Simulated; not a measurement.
## Geometry relaxation, with input and output: TiAl3

System: TiAl3 (I4/mmm, 4 atoms in the cell).
Method: DFT, PBE, plane waves, PAW, no spin polarisation.

The structure derives from a Materials Project entry.

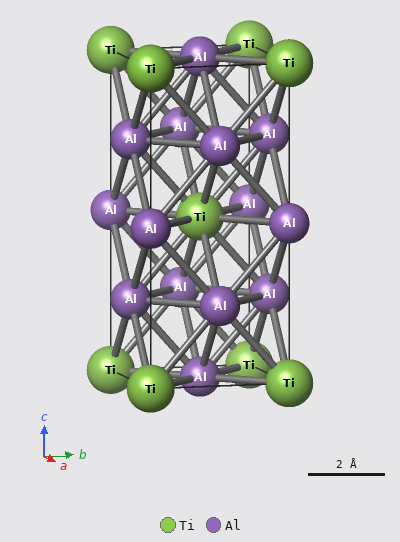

Figure 1. The starting structure (ball-and-stick view of the cell 2 times as large as that of the calculation, set on its symmetry axes, seen slightly off an axis).

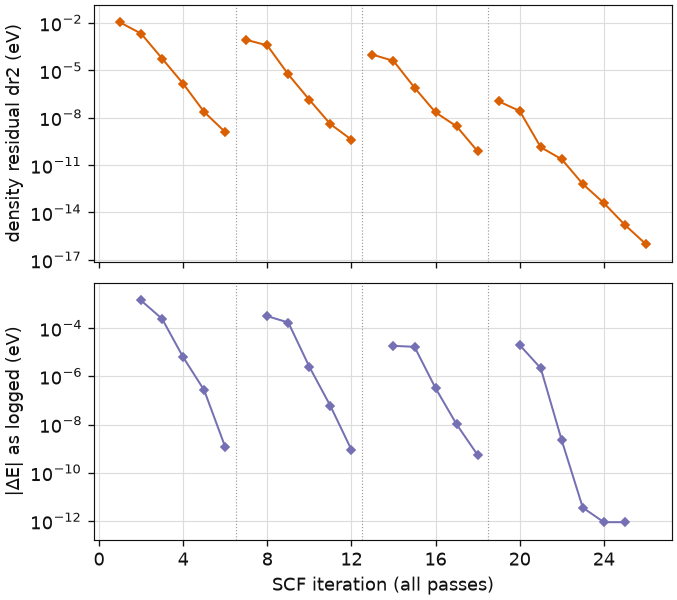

Figure 2. Convergence of the self-consistent field: density residual dr2 and size of the energy change against the SCF iteration. The dotted lines part the SCF passes of the relaxation: geometry steps, rejected trials and re-solves on a re-selected basis. The passes take 6, 6, 6 and 8 iterations.

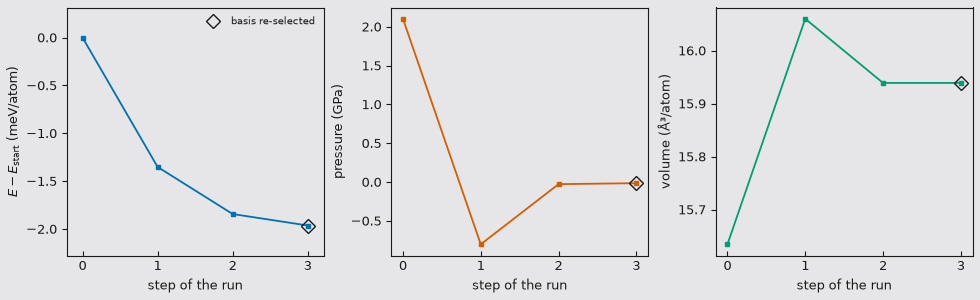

Figure 3. Progress of the relaxation, step by step (the first geometry is step 0 here and step 1 in the log).

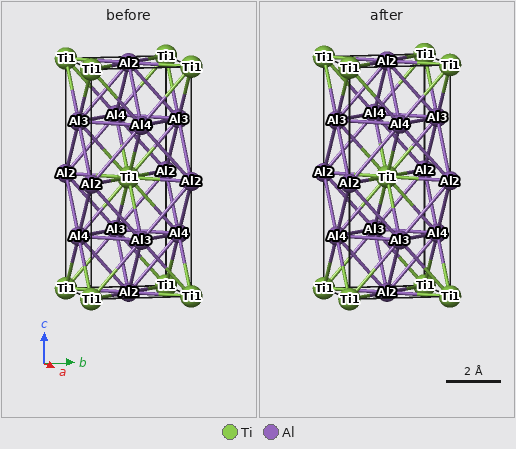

Figure 4. Before (left) and after (right) the relaxation, at one scale (ball-and-stick view of the cell 2 times as large as that of the calculation, set on its symmetry axes, seen slightly off an axis). The energy falls by 1.8 meV per atom in 2 geometry steps. All forces vanish by symmetry, so only the cell relaxes. Pressure: 2.10 GPa at the start and −0.02 GPa at the end. No atom moves by more than 0.005 Å relative to the cell. The volume changes by +1.9 %, with a = b 3.822 → 3.845 Å (+0.6 %), c 8.561 → 8.626 Å (+0.8 %). Distances before and after: Ti1–Al3 2.869 → 2.889 Å, Al2–Al3 2.869 → 2.889 Å, Ti1–Al2 2.703 → 2.719 Å, Al3–Al4 2.703 → 2.719 Å. The space group stays I4/mmm (No. 139). A last SCF at the same geometry on a re-selected plane-wave basis shifts the energy by −0.1 meV per atom. (Atoms are counted from 1 in the order of the input.)

The input that produced these results follows, with the program's output.

Input file:
```yaml
crystal:
  lattice:
    - [-1.9111067713, 1.9111067713, 4.2806687947]
    - [1.9111067713, -1.9111067713, 4.2806687947]
    - [1.9111067713, 1.9111067713, -4.2806687947]
  atoms:
    - { symbol: Ti, position: [0.0, 0.0, 0.0] }
    - { symbol: Al, position: [0.5, 0.5, 0.0] }
    - { symbol: Al, position: [0.75, 0.25, 0.5] }
    - { symbol: Al, position: [0.25, 0.75, 0.5] }
basis:
  ecutwfc: 420
kpoints:
  mp_grid: { grid: [6, 6, 6] }
hamiltonian:
  xc: pbe
scf:
  occupations: { method: gaussian, width: 0.1 }
output:
  forces: true
  stress: true
  eigenvalues: true
relax:
  adjacent_minimum: "off"
  f_tol: 0.005
  max_steps: 80
  cell: { stress_tol: 0.05 }
```

Launch command:
```bash
dft run input.yaml --threads 1 --pin off --max-ram 2560MiB --backend cpu --events-out ev --progress --plain --runs-dir out
```

Output:
```
Engine: dft, x86_64-unknown-linux-gnu
Pseudopotentials: kind: paw
Pseudopotential: Ti, paw, valence charge 12, recommended cutoff 420 eV (normal), Ti.paw
Pseudopotential: Al, paw, valence charge 3, recommended cutoff 420 eV (normal), Al.paw
Functional definition: PBE
  parameter kappa = 0.804
  parameter beta = 0.06672455060314922
  exchange = pbe_x(kappa = kappa, mu = beta*pi^2/3)
  correlation = pbe_c(beta = beta)
Crystal: 4 atoms, lattice volume = 62.538 Å³
Basis set: ecut = 420 eV, 1203 PW (Γ), exchange–correlation on 72×72×72 points (8 copies of the dense FFT grid, shifted against one another)
Bands: 15, of which v1, the nominal top of the filled ones, is band 11 counted from 1 (10 counted from 0)
Symmetry: 16 space group operations
Space group: I4/mmm (ITA 139), of the structure as read, at distance tolerance 4.0e-5 Å
k-points: 30 of 216
Non-local potential: Ti, projectors of the file, l = 0: 3, l = 1: 2, l = 2: 3, l = 3: 1
Non-local potential: Al, projectors of the file, l = 0: 2, l = 1: 2, l = 2: 1
PAW form: soft (Blöchl's): semilocal exchange-correlation on the pseudo side does not see the compensation charge
PAW one-centre angular grid: Ti, 590 points (default); XC on 64 Gauss nodes
PAW one-centre angular grid: Al, 110 points (default); XC on 64 Gauss nodes
Initial density: superposition of atomic densities (neutral atoms: chi_scale 0, normalization atom), corrected by the library's trained network
Initial wavefunctions: pseudopotential atomic-orbital guess
Functional: x = pbe(κ = 0.804, μ = 0.2195149727645171), c = pbe(β = 0.06672455060314922)
SCF iter   1: F=—  HF=-4113.764414 eV  |F-HF|=—  |Δ(HF+E_count)|=         —  Δρ=3.39e-3  dr2=1.11e-2  ethr=1.77e-3  ⟨swp⟩=5.3  Hψ=2568  notcnv=0
preconditioner: auto → Kerker (q_TF=auto, 2.275 Å⁻¹)  [metal: Δε(μ)=0.072 eV  Ē_g=5.563 eV  σ=0.100 eV  W_gap=0.38  n_scr=10 (ndim 8)  ℏωp=16.9 eV  f_vac=0.000  D(μ)=1.23/eV (n_scr^D=10)]
SCF iter   2: F=—  HF=-4113.763029 eV  |F-HF|=—  |Δ(HF+E_count)|=   1.39e-3  Δρ=1.51e-3  dr2=2.19e-3  ethr=5.31e-5  ⟨swp⟩=1.0  Hψ=690  notcnv=0
SCF iter   3: F=—  HF=-4113.762786 eV  |F-HF|=—  |Δ(HF+E_count)|=   2.42e-4  Δρ=3.19e-4  dr2=5.74e-5  ethr=1.04e-5  ⟨swp⟩=2.0  Hψ=515  notcnv=0
SCF iter   4: F=—  HF=-4113.762793 eV  |F-HF|=—  |Δ(HF+E_count)|=   6.24e-6  Δρ=4.74e-5  dr2=1.46e-6  ethr=2.73e-7  ⟨swp⟩=2.0  Hψ=597  notcnv=0
iter 5 did not close the SCF: its close was put off for the readings that it lacked (scf_convergence_deferred on its scf_iter line)
SCF iter   5: F=-4113.762792 eV  HF=-4113.762792 eV  |F-HF|=3.04e-9  |Δ(HF+E_count)|=   2.67e-7  Δρ=7.04e-6  dr2=2.35e-8  ethr=6.93e-9  ⟨swp⟩=1.7  Hψ=586  notcnv=0
SCF iter   6: F=-4113.762792 eV  HF=-4113.762792 eV  |F-HF|=6.28e-10  |Δ(HF+E_count)|=   1.19e-9  Δρ=1.18e-6  dr2=1.25e-9  ethr=1.12e-10  ⟨swp⟩=2.8  Hψ=1522  notcnv=0
SCF 1 converged in 6 iterations: F = -4113.762792 eV  dr2 = 1.25e-9
  greatest PAW one-centre occupation: 0.999 electrons in one spin orbital (limit 2), on the Ti atom at site 0 (counted from 0), in its partial waves of l = 0
relax step   1: F+E_penalty+E_count = -4113.76279224 eV  Δ(F+E_penalty+E_count) = +0.000e0 eV  max|allowed force component| = 5.204e-18 eV/Å  Δτ_max = 0.0000 Å  P = +2.102 GPa  Ω = 62.538 Å³  (6 SCF iters, dr2 threshold 1.00e-7 eV, accepted)
Crystal: 4 atoms, lattice volume = 64.240 Å³
Basis set: ecut = 420 eV, 1299 PW (Γ), exchange–correlation on 72×72×72 points (8 copies of the dense FFT grid, shifted against one another)
Initial density: handed on by an earlier stage of this run
Initial wavefunctions: those handed on with the density
iter 1 solved again at ethr=4.89e-6 eV; its pass at ethr=3.10e-3 eV (dr2=1.03e-3 eV) is discarded
SCF iter   1: F=—  HF=-4113.768684 eV  |F-HF|=—  |Δ(HF+E_count)|=         —  Δρ=9.15e-4  dr2=8.82e-4  ethr=4.89e-6  ⟨swp⟩=1.8  Hψ=2843  notcnv=0
preconditioner: auto → Kerker (q_TF=auto, 2.264 Å⁻¹)  [metal: Δε(μ)=0.049 eV  Ē_g=5.433 eV  σ=0.100 eV  W_gap=0.26  n_scr=10 (ndim 8)  ℏωp=16.7 eV  f_vac=0.000  D(μ)=1.29/eV (n_scr^D=10)]
SCF iter   2: F=—  HF=-4113.768372 eV  |F-HF|=—  |Δ(HF+E_count)|=   3.12e-4  Δρ=5.97e-4  dr2=3.88e-4  ethr=4.20e-6  ⟨swp⟩=1.0  Hψ=450  notcnv=0
SCF iter   3: F=—  HF=-4113.768202 eV  |F-HF|=—  |Δ(HF+E_count)|=   1.70e-4  Δρ=8.89e-5  dr2=5.60e-6  ethr=1.85e-6  ⟨swp⟩=2.4  Hψ=637  notcnv=0
iter 4 did not close the SCF: its close was put off for the readings that it lacked (scf_convergence_deferred on its scf_iter line)
SCF iter   4: F=-4113.768199 eV  HF=-4113.768199 eV  |F-HF|=7.51e-8  |Δ(HF+E_count)|=   2.49e-6  Δρ=1.52e-5  dr2=1.39e-7  ethr=2.66e-8  ⟨swp⟩=2.5  Hψ=695  notcnv=0
iter 5 did not close the SCF: its close was put off for the readings that it lacked (scf_convergence_deferred on its scf_iter line)
SCF iter   5: F=-4113.768199 eV  HF=-4113.768199 eV  |F-HF|=2.81e-9  |Δ(HF+E_count)|=   5.99e-8  Δρ=2.42e-6  dr2=4.01e-9  ethr=6.62e-10  ⟨swp⟩=2.2  Hψ=669  notcnv=0
SCF iter   6: F=-4113.768199 eV  HF=-4113.768199 eV  |F-HF|=3.65e-10  |Δ(HF+E_count)|=  9.09e-10  Δρ=8.55e-7  dr2=4.13e-10  ethr=1.91e-11  ⟨swp⟩=1.5  Hψ=1334  notcnv=0
SCF 2 converged in 6 iterations: F = -4113.768199 eV  dr2 = 4.13e-10
relax step   2: F+E_penalty+E_count = -4113.76819925 eV  Δ(F+E_penalty+E_count) = -5.407e-3 eV  max|allowed force component| = 6.939e-18 eV/Å  Δτ_max = 0.0000 Å  P = -0.802 GPa  Ω = 64.240 Å³  energy of the carried Pulay correction = -5.997e-4 eV  (6 SCF iters, dr2 threshold 4.00e-7 eV, accepted)
Crystal: 4 atoms, lattice volume = 63.756 Å³
iter 1 solved again at ethr=3.99e-7 eV; its pass at ethr=3.10e-3 eV (dr2=8.37e-5 eV) is discarded
SCF iter   1: F=—  HF=-4113.770201 eV  |F-HF|=—  |Δ(HF+E_count)|=         —  Δρ=3.65e-4  dr2=1.01e-4  ethr=3.99e-7  ⟨swp⟩=2.0  Hψ=2809  notcnv=0
preconditioner: auto → Kerker (q_TF=auto, 2.267 Å⁻¹)  [metal: Δε(μ)=0.061 eV  Ē_g=5.459 eV  σ=0.100 eV  W_gap=0.33  n_scr=10 (ndim 8)  ℏωp=16.8 eV  f_vac=0.000  D(μ)=1.30/eV (n_scr^D=10)]
SCF iter   2: F=—  HF=-4113.770183 eV  |F-HF|=—  |Δ(HF+E_count)|=   1.84e-5  Δρ=2.22e-4  dr2=4.06e-5  ethr=3.99e-7  ⟨swp⟩=1.0  Hψ=450  notcnv=0
SCF iter   3: F=—  HF=-4113.770166 eV  |F-HF|=—  |Δ(HF+E_count)|=   1.67e-5  Δρ=3.36e-5  dr2=8.14e-7  ethr=1.93e-7  ⟨swp⟩=2.5  Hψ=642  notcnv=0
iter 4 did not close the SCF: its close was put off for the readings that it lacked (scf_convergence_deferred on its scf_iter line)
SCF iter   4: F=-4113.770166 eV  HF=-4113.770166 eV  |F-HF|=1.57e-8  |Δ(HF+E_count)|=   3.24e-7  Δρ=6.57e-6  dr2=2.20e-8  ethr=3.88e-9  ⟨swp⟩=2.8  Hψ=726  notcnv=0
iter 5 did not close the SCF: its close was put off for the readings that it lacked (scf_convergence_deferred on its scf_iter line)
SCF iter   5: F=-4113.770166 eV  HF=-4113.770166 eV  |F-HF|=2.39e-9  |Δ(HF+E_count)|=   1.03e-8  Δρ=1.88e-6  dr2=2.89e-9  ethr=1.05e-10  ⟨swp⟩=2.7  Hψ=747  notcnv=0
SCF iter   6: F=-4113.770166 eV  HF=-4113.770166 eV  |F-HF|=4.91e-11  |Δ(HF+E_count)|=  5.52e-10  Δρ=3.86e-7  dr2=7.59e-11  ethr=1.38e-11  ⟨swp⟩=1.0  Hψ=1153  notcnv=0
SCF 3 converged in 6 iterations: F = -4113.770166 eV  dr2 = 7.59e-11
relax step   3: F+E_penalty+E_count = -4113.77016575 eV  Δ(F+E_penalty+E_count) = -1.966e-3 eV  max|allowed force component| = 1.952e-18 eV/Å  Δτ_max = 0.0000 Å  P = -0.027 GPa  Ω = 63.756 Å³  energy of the carried Pulay correction = -4.295e-4 eV  (6 SCF iters, dr2 threshold 4.00e-7 eV, accepted)
Initial wavefunctions: pseudopotential atomic-orbital guess (no wavefunctions were taken with the density)
iter 1 solved again at ethr=5.93e-8 eV; its pass at ethr=3.10e-3 eV (dr2=1.24e-5 eV) is discarded
SCF iter   1: F=—  HF=-4113.770624 eV  |F-HF|=—  |Δ(HF+E_count)|=         —  Δρ=8.22e-5  dr2=1.10e-7  ethr=5.93e-8  ⟨swp⟩=2.7  Hψ=3684  notcnv=0
preconditioner: auto → Kerker (q_TF=auto, 2.267 Å⁻¹)  [metal: Δε(μ)=0.061 eV  Ē_g=5.459 eV  σ=0.100 eV  W_gap=0.33  n_scr=10 (ndim 8)  ℏωp=16.8 eV  f_vac=0.000  D(μ)=1.31/eV (n_scr^D=10)]
SCF iter   2: F=—  HF=-4113.770643 eV  |F-HF|=—  |Δ(HF+E_count)|=   1.98e-5  Δρ=4.16e-5  dr2=2.72e-8  ethr=5.25e-10  ⟨swp⟩=2.0  Hψ=611  notcnv=0
SCF iter   3: F=—  HF=-4113.770646 eV  |F-HF|=—  |Δ(HF+E_count)|=   2.18e-6  Δρ=1.43e-6  dr2=1.37e-10  ethr=1.29e-10  ⟨swp⟩=2.4  Hψ=650  notcnv=0
iter 4 did not close the SCF: its close was put off for the readings that it lacked (scf_convergence_deferred on its scf_iter line)
SCF iter   4: F=-4113.770646 eV  HF=-4113.770646 eV  |F-HF|=2.73e-12  |Δ(HF+E_count)|=   2.21e-9  Δρ=1.97e-7  dr2=2.35e-11  ethr=1.00e-12  ⟨swp⟩=2.0  Hψ=731  notcnv=0
iter 5 did not close the SCF: its close was put off for the readings that it lacked (scf_convergence_deferred on its scf_iter line)
SCF iter   5: F=-4113.770646 eV  HF=-4113.770646 eV  |F-HF|=9.09e-13  |Δ(HF+E_count)|=  3.64e-12  Δρ=2.88e-8  dr2=6.39e-13  ethr=1.00e-12  ⟨swp⟩=1.0  Hψ=450  notcnv=0
iter 6 did not close the SCF: its close was put off for the readings that it lacked (scf_convergence_deferred on its scf_iter line)
SCF iter   6: F=-4113.770646 eV  HF=-4113.770646 eV  |F-HF|=0.00e0  |Δ(HF+E_count)|=  9.09e-13  Δρ=6.50e-9  dr2=3.96e-14  ethr=1.00e-12  ⟨swp⟩=1.0  Hψ=450  notcnv=0
iter 7 did not close the SCF: its close was put off for the readings that it lacked (scf_convergence_deferred on its scf_iter line)
SCF iter   7: F=-4113.770646 eV  HF=-4113.770646 eV  |F-HF|=9.09e-13  |Δ(HF+E_count)|=  9.09e-13  Δρ=1.46e-9  dr2=1.64e-15  ethr=1.00e-12  ⟨swp⟩=1.0  Hψ=450  notcnv=0
SCF iter   8: F=-4113.770646 eV  HF=-4113.770646 eV  |F-HF|=9.09e-13  |Δ(HF+E_count)|=    0.00e0  Δρ=3.03e-10  dr2=9.87e-17  ethr=1.00e-12  ⟨swp⟩=1.0  Hψ=1020  notcnv=0
SCF 4 converged in 8 iterations: F = -4113.770646 eV  dr2 = 9.87e-17
relax step   4: F+E_penalty+E_count = -4113.77064553 eV  Δ(F+E_penalty+E_count) = -4.798e-4 eV  max|allowed force component| = 1.149e-17 eV/Å  Δτ_max = 0.0000 Å  P = -0.015 GPa  Ω = 63.756 Å³  stress off target by 2.11e-2 GPa  SCF on the basis re-selected at this cell (its energy is not comparable with the rows above)  (8 SCF iters)
basis re-selected at this cell: Δ(F+E_penalty+E_count) = -4.798e-4 eV, ΔP = +0.012 GPa vs the last step (what re-selecting the basis moved, of the pressure what is left beyond the Pulay correction that the steps carried, after the strain that the cell walked since its last selection, with what the two solves' SCF thresholds leave and, on support functions, any second-order correction that the steps lacked; it is no measure of the basis error at this ecutwfc). This SCF's stress stands 2.11e-2 GPa from its target on what of the cell is left free (relax.cell.stress_tol is 5.00e-2 GPa) and its largest allowed force component is 1.15e-17 eV/Å (relax.f_tol is 5.00e-3 eV/Å): within both
SCF converged after 8 iterations
Free energy (F): -4113.770646 eV
Harris-Foulkes:  -4113.770646 eV  (|F-HF|=9.09e-13)
Internal energy: -4113.764071 eV  (E = F + TS)
E sigma→0 (E₀):  -4113.767358 eV
Entropy (-TS):   -0.006575 eV (-1.644 meV/atom)
Fermi energy:    9.496526 eV
--- Per-component energies (eV) ---
  E_band       = -154.714349
  E_kinetic    = 342.984217
  E_local      = -1196.753466  (includes V_loc(G=0)·N_el)
  E_nonlocal   = 40.148037
  E_hartree    = 526.128090
  E_xc         = -217.835578
  E_vxc        = -210.362724  (∫ρ·V_xc dr)
  E_paw        = -2450.602865  (= ΣΔE_a)
  E_vpaw       = -182.986710  (= ΣTr[D̂ρ^β])
  E_aug_tail   = 0.000117  (compensation charges beyond the density's cutoff)
  E_ewald      = -1157.832623
  E_smearing   = -0.006575  (= −TS)
  E_closure    = -0.000000  (closes the sum)
  Σ components = -4113.770646   (vs F -4113.770646, Δ=0.00e0)
--- Forces (eV/Å), atoms counted from 1 ---
  atom   1  Ti     0.00000000     0.00000000     0.00000000
  atom   2  Al     0.00000000    -0.00000000     0.00000000
  atom   3  Al     0.00000000    -0.00000000     0.00000000
  atom   4  Al    -0.00000000    -0.00000000     0.00000000
  max |Σ_I F_I| component: 1.99e-17 eV/Å
--- Stress (GPa, compression-positive) ---
       -0.012049       0.000000      -0.000000
        0.000000      -0.012049      -0.000000
       -0.000000      -0.000000      -0.021062
  P = ⅓ Tr σ = -0.0151 GPa (-0.151 kbar)
--- Band table (eV; the first three rows and the last of 30) ---
  k-point 0: bands = ["-47.0021", "-23.3229", "-23.3229", "-23.2325", "-0.5355", "6.6209", "6.8714", "8.1040", "8.2831", "8.2831", "10.2939", "11.1929", "11.1929", "11.7241", "11.8452"]
  k-point 1: bands = ["-47.0015", "-23.3293", "-23.3284", "-23.2315", "0.0329", "6.5827", "7.0259", "7.0544", "7.6098", "8.2443", "8.6302", "11.3511", "11.5322", "11.5804", "12.5401"]
  k-point 2: bands = ["-47.0004", "-23.3406", "-23.3394", "-23.2297", "1.6539", "5.6348", "6.0278", "6.2988", "7.0013", "7.9818", "8.3507", "10.7369", "11.5603", "11.7511", "12.2399"]
  k-point 29: bands = ["-47.0020", "-23.3231", "-23.3231", "-23.2351", "1.0660", "1.9440", "7.5068", "8.5688", "8.5688", "9.2636", "10.1850", "10.1850", "10.4075", "12.5247", "14.0976"]
--- Relaxed structure (3 steps of the walk, 3 accepted, 1 SCFs on fresh bases) ---
  F+E_penalty+E_count = -4113.77064553 eV   max|allowed force component| = 1.149e-17 eV/Å   (the final SCF, on the basis selected at the relaxed cell)
  cell:  # Å, volume = 63.7560 Å³
    - [-1.9223799983212755, 1.9223799983212755, 4.313030229523161]
    - [1.9223799983212755, -1.9223799983212755, 4.313030229523161]
    - [1.9223799983212755, 1.9223799983212755, -4.313030229523161]
  atoms:
    - { symbol: Ti, position: [2.108968725983356e-36, 2.896278358102458e-36, 7.87309632119102e-37] }
    - { symbol: Al, position: [0.5, 0.5, 1.7182671441813542e-35] }
    - { symbol: Al, position: [0.75, 0.25, 0.5] }
    - { symbol: Al, position: [0.25, 0.75, 0.5] }
```

Trajectory as extended XYZ (Å, eV, eV/Å), 4 frames, from step=1 to step=4:
```
4
Lattice="-1.9111 1.9111 4.2807 1.9111 -1.9111 4.2807 1.9111 1.9111 -4.2807" Properties=species:S:1:pos:R:3:forces:R:3 step=1 energy=-4113.76279 pressure_GPa=2.10
Ti    0.0000    0.0000    0.0000    0.0000   0.0000   0.0000
Al    0.0000    0.0000    4.2807    0.0000   0.0000   0.0000
Al    0.0000    1.9111    2.1403    0.0000   0.0000   0.0000
Al    1.9111    0.0000    2.1403    0.0000   0.0000   0.0000
4
Lattice="-1.9243 1.9243 4.3373 1.9243 -1.9243 4.3373 1.9243 1.9243 -4.3373" Properties=species:S:1:pos:R:3:forces:R:3 step=2 energy=-4113.76820 pressure_GPa=-0.80
Ti    0.0000    0.0000    0.0000    0.0000   0.0000   0.0000
Al    0.0000    0.0000    4.3373    0.0000   0.0000   0.0000
Al    0.0000    1.9243    2.1687    0.0000   0.0000   0.0000
Al    1.9243    0.0000    2.1687    0.0000   0.0000   0.0000
4
Lattice="-1.9224 1.9224 4.3130 1.9224 -1.9224 4.3130 1.9224 1.9224 -4.3130" Properties=species:S:1:pos:R:3:forces:R:3 step=3 energy=-4113.77017 pressure_GPa=-0.03
Ti    0.0000    0.0000    0.0000    0.0000   0.0000   0.0000
Al    0.0000    0.0000    4.3130    0.0000   0.0000   0.0000
Al    0.0000    1.9224    2.1565    0.0000   0.0000   0.0000
Al    1.9224    0.0000    2.1565    0.0000   0.0000   0.0000
4
Lattice="-1.9224 1.9224 4.3130 1.9224 -1.9224 4.3130 1.9224 1.9224 -4.3130" Properties=species:S:1:pos:R:3:forces:R:3 step=4 energy=-4113.77065 pressure_GPa=-0.02
Ti    0.0000    0.0000    0.0000    0.0000   0.0000   0.0000
Al    0.0000    0.0000    4.3130    0.0000   0.0000   0.0000
Al    0.0000    1.9224    2.1565    0.0000   0.0000   0.0000
Al    1.9224    0.0000    2.1565    0.0000   0.0000   0.0000
```

Summary:

```tsv
quantity	value
outcome	converged
space group (tolerance 0.01 Å)	I4/mmm (139)
electrons treated	21
free energy	−4113.7706 eV
Fermi energy	9.497 eV
gap on the k-point mesh	none (metallic)
pressure	−0.02 GPa
final volume	63.76 Å³
largest force (length of the vector) at the end	under 0.001 eV/Å
final cell	a = 5.098 Å, b = 5.098 Å, c = 5.098 Å, α = 135.70°, β = 135.70°, γ = 64.45°
hardware	1 thread of AMD EPYC (Zen 3), 192 GiB of memory available, shared host
wall time	13 s
peak memory	0.44 GiB
```

Notes:

These settings are looser than, or depart from, a standard set-up, so the numbers are not reference values for this system.
